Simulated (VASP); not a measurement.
## A VASP study of VO2 (LDA + U): structure first, properties next

How well does LDA + U reproduce what experiment finds for VO2? The cell is relaxed first, and properties follow on it. The steps: relaxing cell and atoms (LDA + U), single point with fields (LDA + U), bands along the symmetry lines (LDA + U), density of states (LDA + U), vibrations at Γ (LDA + U), optical spectrum (LDA + U) and core-level energies (LDA + U). The start is a cell from a database of measured crystal structures.

Calculated with VASP 6.6.1; LDA, DFT+U (V d 4 eV), spin-polarised from a ferromagnetic start; plane waves and PAW (V_sv, O).

The experiments to compare with:

For VO2, monoclinic M1 (untwinned single crystal, 100 K), “Molecular orbital formation and metastable short-range ordered structure in VO2” (2023, arxiv:2310.10193) gives, by synchrotron single-crystal XRD: lattice constant a (a of monoclinic cell) 5.7394 ± 0.0002 Å; lattice constant c (c of monoclinic cell) 5.3801 ± 0.0002 Å.

For VO2, monoclinic M1 (bulk crystal), “Anisotropic Infrared Response of Vanadium Dioxide Microcrystals” (2013, arxiv:1307.6022) quotes earlier work: band gap (band gap of insulating phase, approximate) about 0.6 eV [rounded literature value quoted in passing in the theory part].

Most raw output is cut from this account.

### Step 1. The starting structure

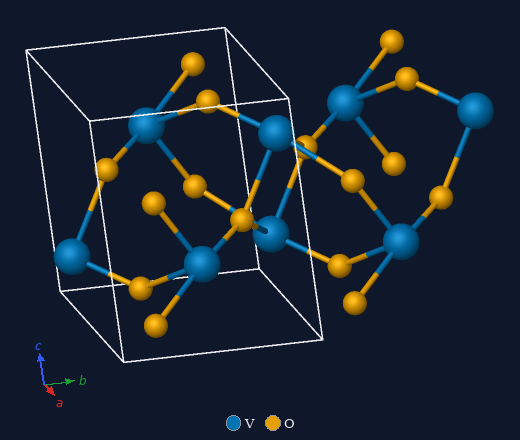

The starting structure, seen slightly off an axis (vanadium blue, oxygen orange). 1×2×1 cells are drawn.

Structure file:

```cif
data_structure
_symmetry_space_group_name_H-M 'P 1'
_symmetry_Int_Tables_number 1
_cell_length_a 5.3560
_cell_length_b 4.5254
_cell_length_c 5.3824
_cell_angle_alpha 90.000
_cell_angle_beta 115.221
_cell_angle_gamma 90.000
_cell_volume 118.02
loop_
_atom_site_label
_atom_site_type_symbol
_atom_site_fract_x
_atom_site_fract_y
_atom_site_fract_z
_atom_site_occupancy
V1 V 0.23890 0.02019 0.21244 1
V2 V 0.76110 0.52019 0.28756 1
V3 V 0.76110 0.97981 0.78756 1
V4 V 0.23890 0.47981 0.71244 1
O5 O 0.10430 0.78780 0.89880 1
O6 O 0.89570 0.28780 0.60120 1
O7 O 0.89570 0.21220 0.10120 1
O8 O 0.10430 0.71220 0.39880 1
O9 O 0.40580 0.29300 0.10400 1
O10 O 0.59420 0.79300 0.39600 1
O11 O 0.59420 0.70700 0.89600 1
O12 O 0.40580 0.20700 0.60400 1
```

### Step 2. Relaxing cell and atoms (LDA + U)

Properties are meant for the cell that this level of theory prefers, so cell and atoms are relaxed first (ISIF = 3) until forces and stress are small; EDIFFG sets the threshold. LDA, the lowest rung, knows the local density alone. A Hubbard U penalises fractional filling of the localised shell, which semilocal functionals favour.

INCAR reads:

```
SYSTEM = VO2
PREC = Accurate
ENCUT = 520
EDIFF = 1E-06
NELM = 100
ISMEAR = 0
SIGMA = 0.05
LREAL = .FALSE.
ALGO = Normal
GGA = CA
NBANDS = 68
ISPIN = 2
MAGMOM = 2 2 2 2 0 0 0 0 0 0 0 0
LDAU = .TRUE.
LDAUTYPE = 2
LDAUL = 2 -1
LDAUU = 4 0
LDAUJ = 0 0
LDAUPRINT = 1
LASPH = .TRUE.
LMAXMIX = 4
LORBIT = 11
LWAVE = .FALSE.
LCHARG = .FALSE.
KPAR = 8
IBRION = 2
NSW = 60
ISIF = 3
EDIFFG = -0.01
```

POSCAR reads:

```
VO2
1.0
    5.3560223591      0.0000000000      0.0000000000
    0.0000000000      4.5253920000      0.0000000000
   -2.2934670346      0.0000000000      4.8692806705
V O
4 8
Direct
    0.2389000000      0.0201900000      0.2124400000
    0.7611000000      0.5201900000      0.2875600000
    0.7611000000      0.9798100000      0.7875600000
    0.2389000000      0.4798100000      0.7124400000
    0.1043000000      0.7878000000      0.8988000000
    0.8957000000      0.2878000000      0.6012000000
    0.8957000000      0.2122000000      0.1012000000
    0.1043000000      0.7122000000      0.3988000000
    0.4058000000      0.2930000000      0.1040000000
    0.5942000000      0.7930000000      0.3960000000
    0.5942000000      0.7070000000      0.8960000000
    0.4058000000      0.2070000000      0.6040000000
```

KPOINTS reads:

```
Automatic mesh
0
Gamma
4 4 4
0 0 0
```

Potentials, in the order of the species: V_sv and O (LDA family, release 64).

On the command line:

```bash
mpirun -np 8 vasp_std
```

Run time: 12 min. Hardware: 8 MPI ranks of Intel Xeon 6975P-C (Granite Rapids), shared host; peak memory 3.6 GiB; 1.6 h of CPU time.

The magnetic state follows from one typed start and may not be the lowest. The gap is read on the k-mesh alone, so it is an upper bound where the band edges lie off the mesh. The run keeps the 4 symmetry operations of its start, so it cannot find a distortion of lower symmetry.

Relaxation path (22 of 28):

| step | energy less that of the first step (eV) | largest force (eV/Å) | pressure (GPa) | volume (Å³) |
| --- | --- | --- | --- | --- |
| 1 | 0.0000 | 2.3732 | 1.48 | 118.02 |
| 2 | -1.0674 | 0.9539 | -3.69 | 119.56 |
| 4 | -1.0846 | 0.8215 | -3.27 | 119.34 |
| 5 | -1.3742 | 1.2285 | 2.79 | 116.45 |
| 6 | -1.3800 | 1.3651 | 3.96 | 115.94 |
| 7 | -1.5335 | 0.4699 | 0.07 | 117.17 |
| 9 | -1.5591 | 0.1053 | -0.61 | 117.48 |
| 10 | -1.5607 | 0.1339 | -1.12 | 117.70 |
| 11 | -1.5672 | 0.0599 | 0.33 | 117.08 |
| 13 | -1.5688 | 0.0415 | 0.04 | 117.23 |
| 14 | -1.5690 | 0.0392 | -0.16 | 117.32 |
| 15 | -1.5693 | 0.0280 | 0.05 | 117.24 |
| 16 | -1.5693 | 0.0280 | 0.04 | 117.24 |
| 18 | -1.5697 | 0.0161 | 0.05 | 117.23 |
| 19 | -1.5698 | 0.0128 | -0.08 | 117.28 |
| 20 | -1.5698 | 0.0149 | -0.14 | 117.30 |
| 22 | -1.5700 | 0.0119 | 0.15 | 117.18 |
| 23 | -1.5701 | 0.0104 | 0.10 | 117.20 |
| 24 | -1.5703 | 0.0184 | 0.00 | 117.24 |
| 25 | -1.5703 | 0.0229 | -0.03 | 117.26 |
| 27 | -1.5704 | 0.0147 | 0.00 | 117.25 |
| 28 | -1.5704 | 0.0070 | 0.00 | 117.25 |

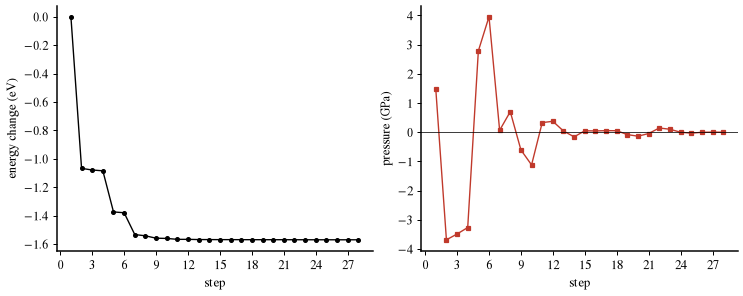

Energy and pressure along the relaxation.

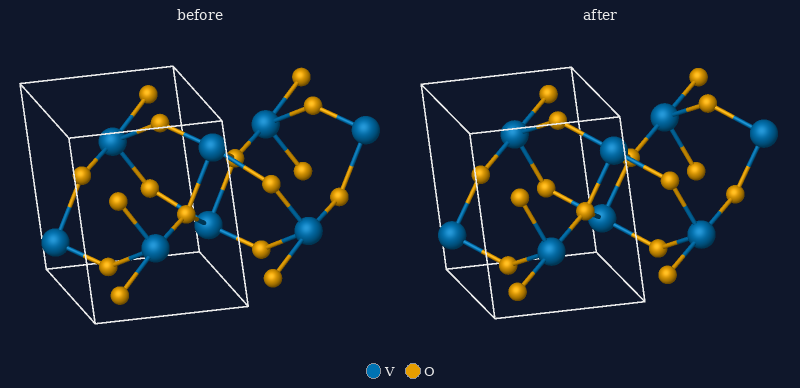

The structure before and after the relaxation, drawn at the same scale.

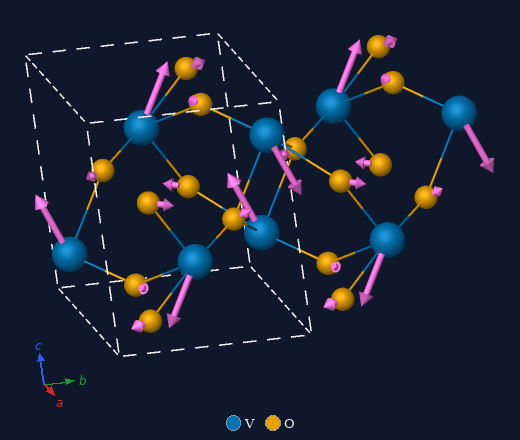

Displacements in the relaxation, exaggerated, measured against the changing cell; the longest in the cell stands for 0.21 Å. 1×2×1 cells are drawn.

| cell as run | before | after | change |
| --- | --- | --- | --- |
| a (Å) | 5.356 | 5.345 | -0.2 % |
| b (Å) | 4.525 | 4.435 | -2.0 % |
| c (Å) | 5.382 | 5.344 | -0.7 % |
| β (°) | 115.22 | 112.24 | -2.6 % |
| volume (Å³/atom) | 9.84 | 9.77 | -0.7 % |

The atoms that moved most (Å, as changes of fractional coordinates times the final cell):

| atom | dx | dy | dz | length |
| --- | --- | --- | --- | --- |
| V3 | 0.021 | 0.090 | -0.185 | 0.207 |
| V4 | -0.021 | 0.090 | 0.185 | 0.207 |
| V2 | 0.021 | -0.090 | -0.185 | 0.207 |
| V1 | -0.021 | -0.090 | 0.185 | 0.207 |
| O8 | -0.027 | -0.053 | 0.005 | 0.060 |
| O5 | -0.027 | 0.053 | 0.005 | 0.060 |
| O7 | 0.027 | -0.053 | -0.005 | 0.060 |
| O6 | 0.027 | 0.053 | -0.005 | 0.060 |

The relaxed structure:

```xyz
12
Lattice="5.3425 0.0000 0.1480 0.0000 4.4350 0.0000 -2.1585 0.0000 4.8888" Properties=species:S:1:pos:R:3 pbc="T T T"
V     0.7963   -0.0005    1.2592
V     3.4669    2.2170    1.3332
V     2.3877    4.4356    3.7776
V    -0.2830    2.2180    3.7036
O    -1.4099    3.5472    4.4146
O     3.5146    1.3297    3.0666
O     4.5939    0.8878    0.6222
O    -0.3307    3.1053    1.9702
O     1.9228    1.3289    0.5469
O     2.3404    3.5464    2.0455
O     1.2611    3.1061    4.4899
O     0.8435    0.8886    2.9913
```

A gap read on the k-mesh alone can miss the band edges.

This step gave:

```yaml
electrons: 100
bands: 68
irreducible_k_points: 30
symmetry_operations: 4
free_energy_toten: -100.7752 eV
fermi_energy: 5.520 eV
pressure: -2.10e-4 GPa
moment_of_the_cell_from_the_last_line_of_the_log: 4 μB
metallic: no
valence_top_at_k: 0.5, 0.25, 0
conduction_bottom_at_k: 0, 0, 0
least_direct_gap_at_k: 0, 0, 0
scf_cycles_over_all_ionic_steps: 315
gap_on_the_k_mesh: 1.063 eV
least_direct_gap_on_the_k_mesh: 1.087 eV
```

Spin moment in the PAW sphere by atom:

| atom | spin moment in the PAW sphere (μB) |
| --- | --- |
| V1 | 1.05 |
| V2 | 1.05 |
| V3 | 1.05 |
| V4 | 1.05 |
| O5 | -0.04 |
| O6 | -0.04 |
| O7 | -0.04 |
| O8 | -0.04 |
| O9 | -0.04 |
| O10 | -0.04 |
| O11 | -0.04 |
| O12 | -0.04 |

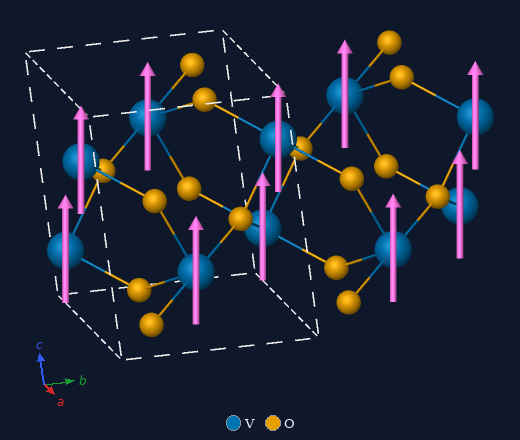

Spin moment in the PAW sphere as arrows, the longest 1.05 μB. Up and down stand for the sign. Arrows give size and sign along the axis of quantisation, drawn up and down the page. 1×2×1 cells are drawn. Some periodic images of atoms are drawn too.

It ends with a largest force of 0.007 eV/Å and a pressure of 0.00 GPa. The volume lies -0.7 % from that of the database's start, which holds the thermal and zero-point expansion of its experiment.

### Step 3. Single point with fields (LDA + U)

The relaxed cell gets a fresh self-consistent run, on a basis set for its own volume, to fix the density and to check the remaining stress.

Changes to INCAR since step 2:

```diff
@@ -23,7 +23,5 @@
 LWAVE = .FALSE.
-LCHARG = .FALSE.
-KPAR = 8
-IBRION = 2
-NSW = 60
-ISIF = 3
-EDIFFG = -0.01
+LCHARG = .TRUE.
+ISIF = 2
+LELF = .TRUE.
+LVHAR = .TRUE.
```

POSCAR reads:

```
VO2
1.0
    5.3424908931      0.0000000000      0.1480217490
    0.0000000000      4.4350195388      0.0000000000
   -2.1585484251      0.0000000000      4.8887732970
V O
4 8
Direct
    0.2500551738      0.9998796099      0.2499998730
    0.7499448262      0.4998796099      0.2500001270
    0.7499448262      0.0001203901      0.7500001270
    0.2500551738      0.5001203901      0.7499998730
    0.0997190749      0.7998236279      0.8999944217
    0.9002809251      0.2998236279      0.6000055783
    0.9002809251      0.2001763721      0.1000055783
    0.0997190749      0.7001763721      0.3999944217
    0.4002057609      0.2996336517      0.0997437883
    0.5997942391      0.7996336517      0.4002562117
    0.5997942391      0.7003663483      0.9002562117
    0.4002057609      0.2003663483      0.5997437883
```

KPOINTS reads:

```
Automatic mesh
0
Gamma
4 5 4
0 0 0
```

On the command line:

```bash
mpirun -np 8 vasp_std
```

Wall time 47 s (8 MPI ranks); peak memory 1.4 GiB; 6.1 min of CPU time.

With spin, VASP writes an ELF for each channel.

This step gave:

```
SCF cycles          : 20
bands               : 72
free energy (TOTEN) : -100.7750 eV
Fermi energy        : 5.397 eV
pressure            : 0.07455 GPa
valence top at k    : 0.5, 0.2, 0
gap on the k-mesh   : 1.044 eV
```

Valence electrons inside each PAW sphere by angular momentum. Sphere charges, by row:

| atom | s (e) | p (e) | d (e) | tot (e) |
| --- | --- | --- | --- | --- |
| V1 | 2.303 | 6.361 | 2.795 | 11.46 |
| V2 | 2.303 | 6.361 | 2.795 | 11.46 |
| V3 | 2.303 | 6.361 | 2.795 | 11.46 |
| V4 | 2.303 | 6.361 | 2.795 | 11.46 |
| O5 | 1.559 | 3.494 | 0 | 5.052 |
| O6 | 1.559 | 3.494 | 0 | 5.052 |
| O7 | 1.559 | 3.494 | 0 | 5.052 |
| O8 | 1.559 | 3.494 | 0 | 5.052 |
| O9 | 1.559 | 3.494 | 0 | 5.052 |
| O10 | 1.559 | 3.494 | 0 | 5.052 |
| O11 | 1.559 | 3.494 | 0 | 5.052 |
| O12 | 1.559 | 3.494 | 0 | 5.052 |

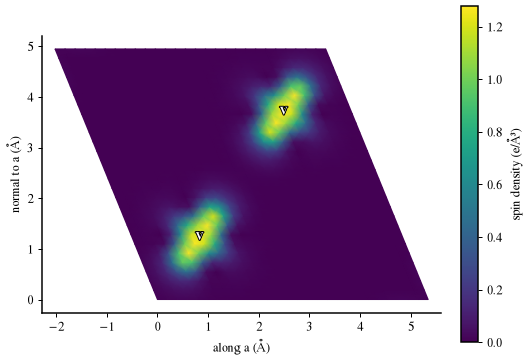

Spin density in the ac plane at fractional y = 0.000, with atoms of V within 0.2 Å of it.

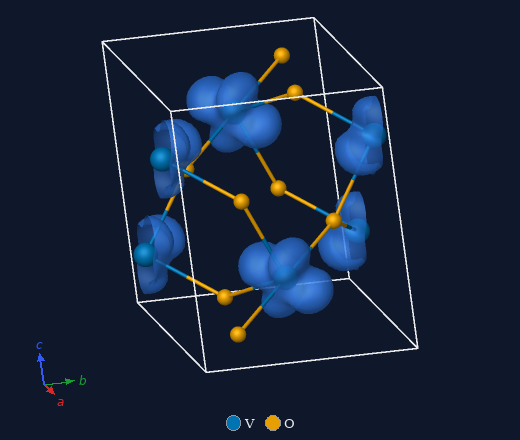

Surface of spin density = 0.13 e/Å³, which holds about 70 % of the integral of its size.

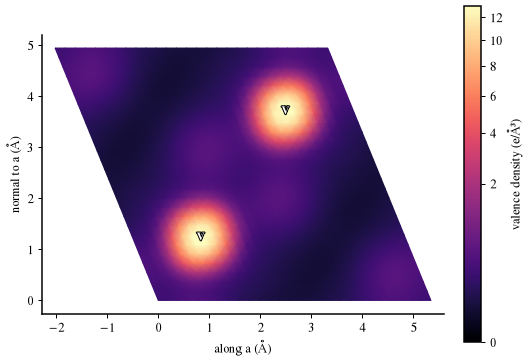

Valence density in the ac plane at fractional y = 0.000, with atoms of V within 0.2 Å of it. It is the smooth field of the valence electrons, not physical close to the nuclei. The colour scale is stretched toward low values.

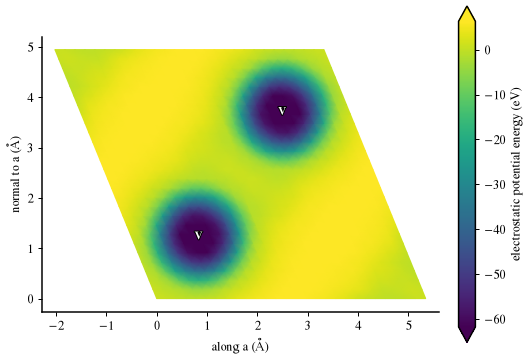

Electrostatic potential energy in the ac plane at fractional y = 0.000, with atoms of V within 0.2 Å of it. With pseudopotentials it is smooth inside the atoms' cores, unlike the true potential.

In this run the pressure is 0.07 GPa, small enough to go on.

### Step 4. Bands along the symmetry lines (LDA + U)

The mesh alone shows little of the dispersion and can miss band extrema, so KPOINTS_OPT adds a path through the symmetry points after the self-consistent cycle.

INCAR reads:

```
SYSTEM = VO2
PREC = Accurate
ENCUT = 520
EDIFF = 1E-06
NELM = 100
ISMEAR = 0
SIGMA = 0.05
LREAL = .FALSE.
ALGO = Normal
GGA = CA
NBANDS = 84
ISPIN = 2
MAGMOM = 1.051 1.051 1.051 1.051 -0.041 -0.041 -0.041 -0.041 -0.04 -0.04 -0.04 -0.04
LDAU = .TRUE.
LDAUTYPE = 2
LDAUL = 2 -1
LDAUU = 4 0
LDAUJ = 0 0
LDAUPRINT = 1
LASPH = .TRUE.
LMAXMIX = 4
LORBIT = 11
LWAVE = .FALSE.
LCHARG = .FALSE.
KPAR = 8
```

POSCAR is that of step 3.

KPOINTS is that of step 3.

KPOINTS_OPT reads:

```
Line mode
12
Line-mode
Reciprocal
  0.00000000   0.00000000   0.00000000 GAMMA
  0.36271227   0.00000000   0.36271227 X

  0.36271227   0.00000000   0.36271227 X
  0.50000000   0.00000000   0.00000000 S

  0.50000000   0.00000000   0.00000000 S
  0.50000000   0.50000000   0.00000000 R

  0.50000000   0.50000000   0.00000000 R
  0.36271227   0.50000000   0.36271227 A

  0.36271227   0.50000000   0.36271227 A
  0.00000000   0.50000000   0.00000000 Z

  0.00000000   0.50000000   0.00000000 Z
  0.00000000   0.00000000   0.00000000 GAMMA

  0.00000000   0.00000000   0.00000000 GAMMA
  0.50000000   0.00000000  -0.50000000 Y

  0.50000000   0.00000000  -0.50000000 Y
  0.63728773   0.00000000  -0.36271227 X1

  0.63728773   0.00000000  -0.36271227 X1
  0.63728773   0.50000000  -0.36271227 A1

  0.63728773   0.50000000  -0.36271227 A1
  0.50000000   0.50000000  -0.50000000 T

  0.50000000   0.50000000  -0.50000000 T
  0.50000000   0.00000000  -0.50000000 Y

  0.00000000   0.50000000   0.00000000 Z
  0.50000000   0.50000000  -0.50000000 T
```

On the command line:

```bash
mpirun -np 8 vasp_std
```

Elapsed: 3.1 min, on 8 MPI ranks; peak memory 6.4 GiB.

Within 0.02 Å the cell has space group P4_2/mnm; at a tight tolerance a small distortion makes it P2_1/c.

This step gave:

```yaml
scf_cycles: 21
bands: 84
fermi_energy: 5.600 eV
pressure: 0.04167 GPa
least_gap_on_mesh_and_path: 1.042 eV
least_direct_gap_on_mesh_and_path: 1.087 eV
valence_top_at_k: 0.5, 0.1818, 0
```

Spin up. The electronic bands at the labelled points (eV, zero at the valence-band top; v1 is the highest filled band, c1 the lowest empty one):

| point | v4 | v3 | v2 | v1 | c1 | c2 | c3 | c4 |
| --- | --- | --- | --- | --- | --- | --- | --- | --- |
| Γ | -0.69 | -0.61 | -0.61 | -0.05 | 1.04 | 1.04 | 1.35 | 1.45 |
| X | -0.76 | -0.43 | -0.16 | -0.16 | 1.79 | 2.04 | 2.04 | 2.62 |
| S | -0.33 | -0.33 | -0.08 | -0.08 | 1.33 | 1.33 | 1.99 | 1.99 |
| R | -0.29 | -0.29 | -0.29 | -0.29 | 1.75 | 1.75 | 1.76 | 1.76 |
| A | -0.85 | -0.85 | -0.35 | -0.35 | 1.31 | 1.31 | 1.65 | 1.65 |
| Z | -0.68 | -0.68 | -0.50 | -0.50 | 1.91 | 1.91 | 2.17 | 2.17 |
| Γ | -0.69 | -0.61 | -0.61 | -0.05 | 1.04 | 1.04 | 1.35 | 1.45 |
| Y | -0.68 | -0.68 | -0.50 | -0.50 | 2.17 | 2.17 | 2.32 | 2.32 |
| X1 | -0.76 | -0.43 | -0.16 | -0.16 | 1.79 | 2.04 | 2.04 | 2.62 |
| A1 | -0.85 | -0.85 | -0.35 | -0.35 | 1.31 | 1.31 | 1.65 | 1.65 |
| T | -1.26 | -1.26 | -0.69 | -0.69 | 1.04 | 1.04 | 1.48 | 1.48 |
| Y | -0.68 | -0.68 | -0.50 | -0.50 | 2.17 | 2.17 | 2.32 | 2.32 |
| jump to Z | -0.68 | -0.68 | -0.50 | -0.50 | 1.91 | 1.91 | 2.17 | 2.17 |
| T | -1.26 | -1.26 | -0.69 | -0.69 | 1.04 | 1.04 | 1.48 | 1.48 |

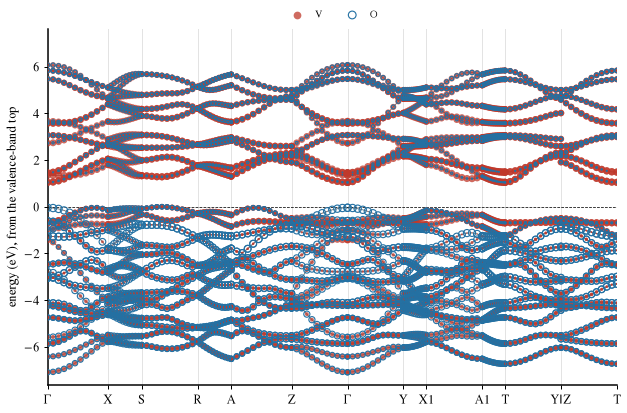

Electronic bands along the path; dots are coloured as in the legend, and their area grows with the weight.

Spin down. Electronic bands along the path, in eV, zero at the valence-band top; v1 is the highest filled band, c1 the lowest empty one:

| point | v4 | v3 | v2 | v1 | c1 | c2 | c3 | c4 |
| --- | --- | --- | --- | --- | --- | --- | --- | --- |
| Γ | -1.04 | -0.67 | -0.67 | -0.14 | 1.79 | 1.79 | 2.16 | 2.23 |
| X | -1.82 | -1.77 | -0.89 | -0.89 | 2.50 | 2.68 | 2.68 | 3.20 |
| S | -1.48 | -1.48 | -0.85 | -0.84 | 2.07 | 2.07 | 2.66 | 2.66 |
| R | -1.28 | -1.28 | -1.28 | -1.28 | 2.44 | 2.44 | 2.44 | 2.44 |
| A | -1.76 | -1.76 | -1.30 | -1.30 | 2.03 | 2.03 | 2.39 | 2.39 |
| Z | -0.96 | -0.96 | -0.82 | -0.82 | 2.58 | 2.58 | 2.88 | 2.88 |
| Γ | -1.04 | -0.67 | -0.67 | -0.14 | 1.79 | 1.79 | 2.16 | 2.23 |
| Y | -1.72 | -1.72 | -0.96 | -0.96 | 2.88 | 2.88 | 3.01 | 3.01 |
| X1 | -1.82 | -1.77 | -0.89 | -0.89 | 2.50 | 2.68 | 2.68 | 3.20 |
| A1 | -1.76 | -1.76 | -1.30 | -1.30 | 2.03 | 2.03 | 2.39 | 2.39 |
| T | -1.51 | -1.51 | -1.33 | -1.33 | 1.80 | 1.80 | 2.26 | 2.26 |
| Y | -1.72 | -1.72 | -0.96 | -0.96 | 2.88 | 2.88 | 3.01 | 3.01 |
| jump to Z | -0.96 | -0.96 | -0.82 | -0.82 | 2.58 | 2.58 | 2.88 | 2.88 |
| T | -1.51 | -1.51 | -1.33 | -1.33 | 1.80 | 1.80 | 2.26 | 2.26 |

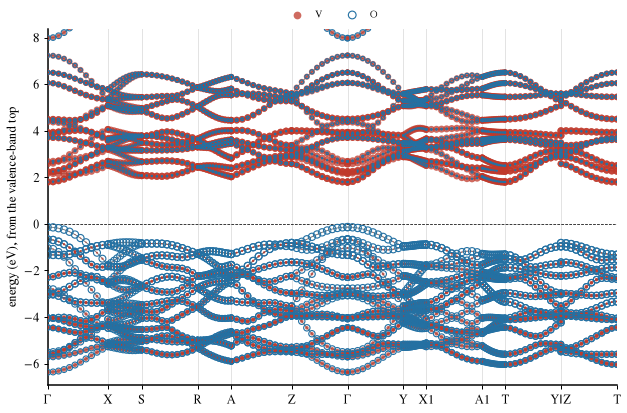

Electronic bands along the path; dots are coloured as in the legend, and their area grows with the weight.

The path finds the gap of the mesh within 0.02 eV, so the mesh comes close to both band edges.

[end of part 1 of 2]

[Lines on the potential files, build, host, timing and source positions are cut from VASP's logs without a mark.]

[Logs are printed without paths, hosts, clocks, repeated set-up lines and the standing remarks that a program may print on its own settings, such as how far it seeks lower states.]

[Hosts, paths, dates, database ids (printed as entryN), source tags and the programs' standing remarks are cut or masked in the printed files.]

[A measured line is paired with the nearest computed mode of its activity, which favours agreement.]

[In band tables of VASP the shares of atoms and orbitals are scaled to a sum of 1 inside the atoms' spheres.]
